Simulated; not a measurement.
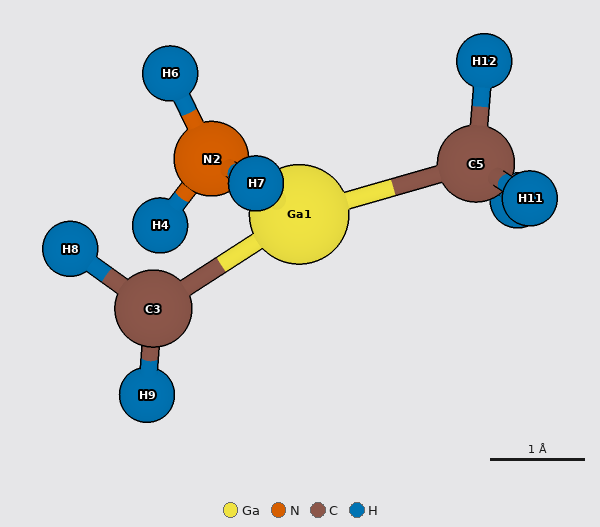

Figure 1. The starting structure (ball-and-stick view, seen at a tilt; atoms are numbered from 1 in the order of the input). Sticks mark near contacts.

## Run report: C$_{2}$H$_{8}$GaN, geometry relaxation (part 1 of 2)

The run: geometry relaxation of C$_{2}$H$_{8}$GaN. Method and program: RKS PBE0-D4/def2-TZVP.

The geometry is a transition state displaced along its imaginary mode. The reaction was set up to form N2–H4 and to break Ga1–N2 and C3–H4 (atoms counted from 1 in the order of the input); sticks are drawn by distance alone. Figures and captions count atoms from 1; the log counts them from 0 in places.

**The input**
```yaml
crystal:
  periodic: [false, false, false]
  atoms:
    - {symbol: Ga, position_ang: [-0.340039, -0.379948, -0.259377]}
    - {symbol: N, position_ang: [1.157621, 0.548663, 0.975950]}
    - {symbol: C, position_ang: [1.089815, -1.485364, -0.661953]}
    - {symbol: H, position_ang: [1.644531, -0.077779, 0.452267]}
    - {symbol: C, position_ang: [-1.942649, 0.732875, -0.435952]}
    - {symbol: H, position_ang: [1.198653, 0.458292, 1.989743]}
    - {symbol: H, position_ang: [1.418774, 1.499871, 0.739716]}
    - {symbol: H, position_ang: [1.385719, -2.098498, 0.200262]}
    - {symbol: H, position_ang: [1.183181, -2.019056, -1.588709]}
    - {symbol: H, position_ang: [-2.634378, 0.252029, -1.132448]}
    - {symbol: H, position_ang: [-1.711501, 1.732840, -0.806686]}
    - {symbol: H, position_ang: [-2.449826, 0.835974, 0.527186]}
basis:
  gaussian: {orbitals: def2-TZVP}
hamiltonian: {xc: pbe0, dispersion: d4}
relax: {f_tol: 0.005, max_steps: 200}
```

Hardware: 8 threads of Arm Neoverse V1, 23 GiB of memory available, shared host.

Launch command:
```bash
dft run in.yaml --threads 8 --pin off --events-out ev --progress --plain --max-ram 19148MiB
```

**Output**
```
Functional definition: PBE0
  name "PBE0"
  cite "Adamo & Barone, J. Chem. Phys. 110, 6158 (1999) doi:10.1063/1.478522"
  cite "Perdew, Burke & Ernzerhof, Phys. Rev. Lett. 77, 3865 (1996) doi:10.1103/PhysRevLett.77.3865"
  parent pbe
  parameter a = 0.25
  parameter kappa = 0.804
  parameter beta = 0.06672455060314922
  exchange = (1 - a)*pbe_x(kappa = kappa, mu = beta*pi^2/3) + a*exact_x
  correlation = pbe_c(beta = beta)
1280 factors; their error is unknown
mean field evaluation 1: about -56041.9664 eV, gradient 9.4e1 eV
mean field evaluation 2: about -56012.9731 eV, gradient 1.3e2 eV
mean field evaluation 4: about -56060.3632 eV, gradient 1.1e1 eV
mean field evaluation 8: about -56060.6187 eV, gradient 2.5e-1 eV
mean field evaluation 16: about -56060.7940 eV, gradient 2.6e-4 eV
mean field -56060.79398877 eV, -2060.1961797165 hartree, gradient 2.7e-5 eV, S^2 0.000000; 0 other end points of the search recorded, 0 dependent functions left out
the calculation of the forces begins
reference -56060.79402162 eV, -2060.1961809235 hartree; 29, 29 occupied and 160, 160 virtual orbitals, 1280 factors
relax step   1: F+E_penalty+E_count = -56060.97644618 eV  Δ(F+E_penalty+E_count) = +0.000e0 eV  max|allowed force component| = 3.673e0 eV/Å  Δτ_max = 0.0000 Å  (29 SCF iters, accepted)
these checks for a lower state are left out or cut short: starts, cluster_reference, orbital_swaps, neighbouring_geometries, increment
1280 factors; their error is unknown
mean field -56061.19747255 eV, -2060.2110074719 hartree, gradient 9.6e-6 eV, S^2 0.000000; 0 other end points of the search recorded, 0 dependent functions left out
[... from here on the field's lines of each further geometry are left out, up to the last ...]
relax step   2: F+E_penalty+E_count = -56061.37863342 eV  Δ(F+E_penalty+E_count) = -4.022e-1 eV  max|allowed force component| = 7.995e-1 eV/Å  Δτ_max = 0.1949 Å  (32 SCF iters, accepted)
relax step   3: F+E_penalty+E_count = -56061.51567030 eV  Δ(F+E_penalty+E_count) = -1.370e-1 eV  max|allowed force component| = 5.750e-1 eV/Å  Δτ_max = 0.1824 Å  (30 SCF iters, accepted)
relax step   4: F+E_penalty+E_count = -56061.61438341 eV  Δ(F+E_penalty+E_count) = -9.871e-2 eV  max|allowed force component| = 5.310e-1 eV/Å  Δτ_max = 0.1949 Å  (32 SCF iters, accepted)
relax step   5: F+E_penalty+E_count = -56061.65826549 eV  Δ(F+E_penalty+E_count) = -4.388e-2 eV  max|allowed force component| = 4.303e-1 eV/Å  Δτ_max = 0.1999 Å  (32 SCF iters, accepted)
relax step   6: F+E_penalty+E_count = -56061.67903375 eV  Δ(F+E_penalty+E_count) = -2.077e-2 eV  max|allowed force component| = 2.988e-1 eV/Å  Δτ_max = 0.1999 Å  (37 SCF iters, accepted)
relax step   7: F+E_penalty+E_count = -56061.69139745 eV  Δ(F+E_penalty+E_count) = -1.236e-2 eV  max|allowed force component| = 1.712e-1 eV/Å  Δτ_max = 0.2000 Å  (31 SCF iters, accepted)
relax step   8: F+E_penalty+E_count = -56061.70046319 eV  Δ(F+E_penalty+E_count) = -9.066e-3 eV  max|allowed force component| = 1.517e-1 eV/Å  Δτ_max = 0.1878 Å  (31 SCF iters, accepted)
relax step   9: F+E_penalty+E_count = -56061.70697740 eV  Δ(F+E_penalty+E_count) = -6.514e-3 eV  max|allowed force component| = 5.122e-2 eV/Å  Δτ_max = 0.0754 Å  (32 SCF iters, accepted)
relax step  10: F+E_penalty+E_count = -56061.70800886 eV  Δ(F+E_penalty+E_count) = -1.031e-3 eV  max|allowed force component| = 2.519e-2 eV/Å  Δτ_max = 0.0373 Å  (30 SCF iters, accepted)
relax step  11: F+E_penalty+E_count = -56061.70780170 eV  Δ(F+E_penalty+E_count) = +2.072e-4 eV  max|allowed force component| = 1.534e-1 eV/Å  Δτ_max = 0.0738 Å  (31 SCF iters, rejected (line search))
relax step  12: F+E_penalty+E_count = -56061.70853664 eV  Δ(F+E_penalty+E_count) = -5.278e-4 eV  max|allowed force component| = 9.844e-3 eV/Å  Δτ_max = 0.0369 Å  (31 SCF iters, accepted)
relax step  13: F+E_penalty+E_count = -56061.70696897 eV  Δ(F+E_penalty+E_count) = +1.568e-3 eV  max|allowed force component| = 2.561e-1 eV/Å  Δτ_max = 0.0977 Å  (31 SCF iters, rejected (line search))
relax step  14: F+E_penalty+E_count = -56061.70889427 eV  Δ(F+E_penalty+E_count) = -3.576e-4 eV  max|allowed force component| = 3.066e-2 eV/Å  Δτ_max = 0.0366 Å  (30 SCF iters, accepted)
relax step  15: F+E_penalty+E_count = -56061.70820327 eV  Δ(F+E_penalty+E_count) = +6.910e-4 eV  max|allowed force component| = 1.067e-1 eV/Å  Δτ_max = 0.0488 Å  (30 SCF iters, rejected (line search))
relax step  16: F+E_penalty+E_count = -56061.70913750 eV  Δ(F+E_penalty+E_count) = -2.432e-4 eV  max|allowed force component| = 2.867e-2 eV/Å  Δτ_max = 0.0238 Å  (31 SCF iters, accepted)
relax step  17: F+E_penalty+E_count = -56061.70931019 eV  Δ(F+E_penalty+E_count) = -1.727e-4 eV  max|allowed force component| = 3.118e-2 eV/Å  Δτ_max = 0.0246 Å  (32 SCF iters, accepted)
relax step  18: F+E_penalty+E_count = -56061.70938298 eV  Δ(F+E_penalty+E_count) = -7.279e-5 eV  max|allowed force component| = 5.431e-2 eV/Å  Δτ_max = 0.0336 Å  (32 SCF iters, accepted)
relax step  19: F+E_penalty+E_count = -56061.70946160 eV  Δ(F+E_penalty+E_count) = -7.862e-5 eV  max|allowed force component| = 3.914e-2 eV/Å  Δτ_max = 0.0106 Å  (33 SCF iters, accepted)
relax step  20: F+E_penalty+E_count = -56061.70954493 eV  Δ(F+E_penalty+E_count) = -8.333e-5 eV  max|allowed force component| = 8.807e-3 eV/Å  Δτ_max = 0.0049 Å  (34 SCF iters, accepted)
relax step  21: F+E_penalty+E_count = -56061.70958019 eV  Δ(F+E_penalty+E_count) = -3.526e-5 eV  max|allowed force component| = 6.584e-3 eV/Å  Δτ_max = 0.0128 Å  (32 SCF iters, accepted)
relax step  22: F+E_penalty+E_count = -56061.70957435 eV  Δ(F+E_penalty+E_count) = +5.842e-6 eV  max|allowed force component| = 1.845e-2 eV/Å  Δτ_max = 0.0305 Å  (30 SCF iters, rejected (line search))
relax step  23: F+E_penalty+E_count = -56061.70960322 eV  Δ(F+E_penalty+E_count) = -2.302e-5 eV  max|allowed force component| = 4.681e-3 eV/Å  Δτ_max = 0.0149 Å  (32 SCF iters, accepted)
the calculation of the forces begins
reference -56061.52808989 eV, -2060.2231574347 hartree; 29, 29 occupied and 160, 160 virtual orbitals, 1280 factors
relax step  24: F+E_penalty+E_count = -56061.70960790 eV  Δ(F+E_penalty+E_count) = -4.682e-6 eV  max|allowed force component| = 3.973e-3 eV/Å  Δτ_max = 0.0087 Å  (33 SCF iters, accepted)
1280 factors; their error is unknown
mean field evaluation 192: about -56061.1014 eV, gradient 1.1e1 eV
```

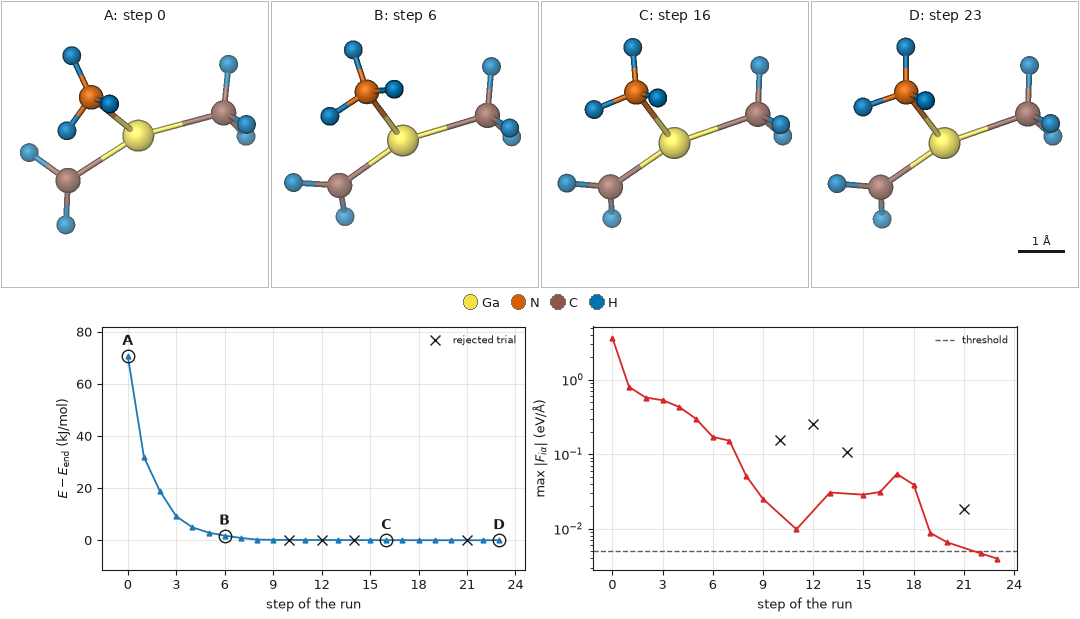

Figure 2. Frames of the relaxation (ball-and-stick view, seen at a tilt) above the curves, on which the letters mark them (the first geometry is step 0 here and step 1 in the log).

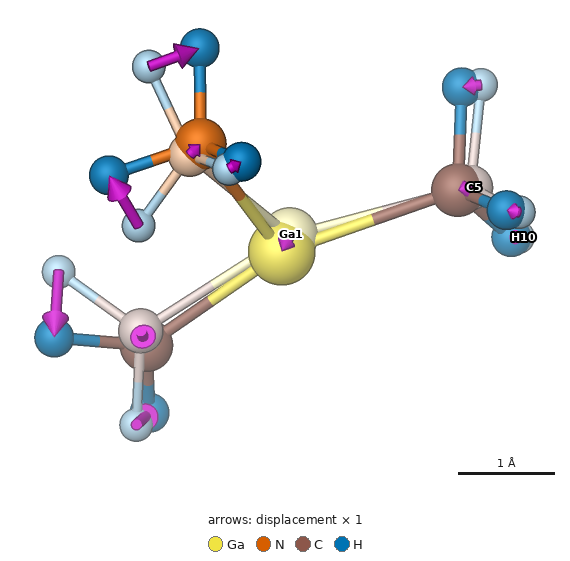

Figure 3. Start (faint) and end (solid) with the displacements as pink arrows, at true length (ball-and-stick view, seen at a tilt). The two geometries are laid on each other by the best rigid fit. After 23 geometry steps the energy has fallen by 70.7 kJ/mol. The largest force component goes from 3.7 to 0.004 eV/Å. The line search rejected the trial steps at points 10, 12, 14, 21 (counted from 0) and went back. The atom that moves furthest after the best rigid fit is H8 (0.82 Å). Largest moves by element: H 0.82 Å, C 0.38 Å, Ga 0.20 Å, N 0.16 Å. Distances before and after: N2–H4 0.951 → 1.015 Å, Ga1–C3 1.852 → 1.800 Å, Ga1–N2 2.152 → 2.165 Å, C3–H8 1.099 → 1.086 Å. Among the angles that change: Ga1–N2–H4 75.9° → 103.0°, N2–Ga1–C3 81.1° → 101.3°, Ga1–C3–H8 111.7° → 121.8°. (Atoms are counted from 1 in the order of the input.)

```
mean field -56061.52805624 eV, -2060.2231561983 hartree, gradient 2.1e-5 eV, S^2 0.000000; 1 other end points of the search recorded, 0 dependent functions left out
the calculation of the forces begins
reference -56061.52808989 eV, -2060.2231574347 hartree; 29, 29 occupied and 160, 160 virtual orbitals, 1280 factors
Total energy: -56061.70964154 eV, -2060.2298293350 hartree
Atom 0 at    -0.182117    -0.392528    -0.380298 Å, force     0.000214    -0.000544    -0.001366 eV/Å
Atom 1 at     1.062623     0.668834     1.038002 Å, force     0.001870     0.002916     0.002632 eV/Å
Atom 2 at     0.894398    -1.760562    -0.838457 Å, force    -0.000320     0.000149     0.001155 eV/Å
Atom 3 at     1.910466     0.111543     1.060060 Å, force    -0.002679     0.002138     0.000342 eV/Å
Atom 4 at    -1.800555     0.702971    -0.406161 Å, force    -0.000118     0.000400     0.000226 eV/Å
Atom 5 at     0.685044     0.711101     1.977791 Å, force     0.001676    -0.000580    -0.003814 eV/Å
Atom 6 at     1.308459     1.611025     0.756212 Å, force    -0.000569    -0.003973     0.001242 eV/Å
Atom 7 at     1.886943    -1.875958    -0.412142 Å, force     0.000205    -0.000124    -0.000177 eV/Å
Atom 8 at     0.613359    -2.529724    -1.548060 Å, force    -0.000272     0.000081    -0.000247 eV/Å
Atom 9 at    -2.533707     0.276678    -1.093129 Å, force     0.000004     0.000232     0.000089 eV/Å
Atom 10 at    -1.584675     1.721429    -0.737284 Å, force    -0.000276    -0.000362     0.000145 eV/Å
Atom 11 at    -2.260336     0.755090     0.583464 Å, force     0.000263    -0.000332    -0.000227 eV/Å
Dipole moment:     0.163258     0.919557     0.761453 e Å
```

Time and hardware: the PBE0-D4/def2-TZVP run behind this (12 atoms in its input) took 45 s of wall time on 8 threads of Arm Neoverse V1. The machine was shared, so the time is rough. The program was a development build.
